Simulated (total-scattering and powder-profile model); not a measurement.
# How small crystallites broaden the lines of Sr₂Co₂O₅

Sr₂Co₂O₅ in the orthorhombic space group Ima2, with a = 15.778 Å, b = 5.574 Å and c = 5.470 Å. The lines were simulated for Cu Kα₁ radiation with everything equal but the crystallites: large ones, ones of 30 nm and 5 nm, and ones with a microstrain of 0.2 %. The left panel shows the shape that the simulation gives one line, without its neighbours; the right one shows the widths of all lines.

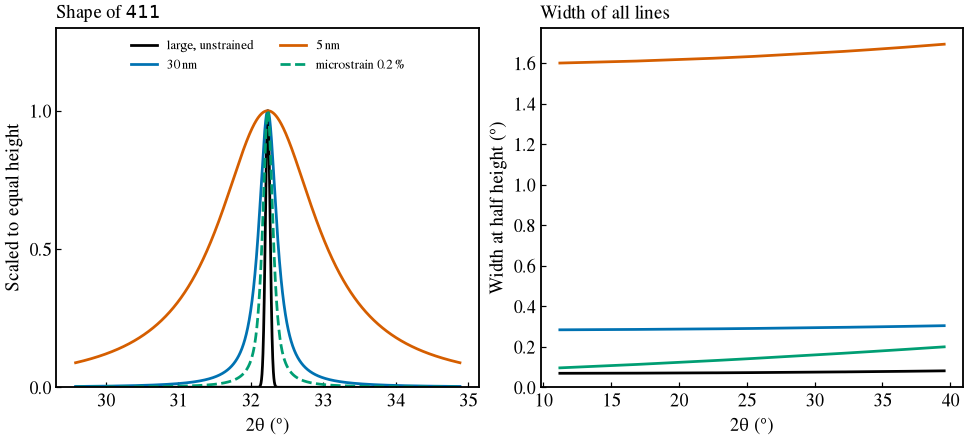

(411) at 32.2° is 0.076° wide for large, unstrained crystallites, which is the instrument's share, and 1.658° for crystallites of 5 nm. Scherrer's formula D = 0.9λ/(β cos θ), with the difference of 1.582° as β, gives 5.2 nm, close to the 5 nm put in. Microstrain, a spread of the lattice constants, broadens lines by 4ε tan θ and so acts most at high angles (0.096° to 0.200° wide over this range at 0.2 %), while the size broadens them by 1/cos θ, nearly evenly at low angles. That difference tells the two apart.

Measured cost of a run of the study that this comes from (pymatgen, X-ray powder pattern, Sr2Co2O5): 1.4 s on 1 thread of Intel Xeon 6975P-C (Granite Rapids), shared host.
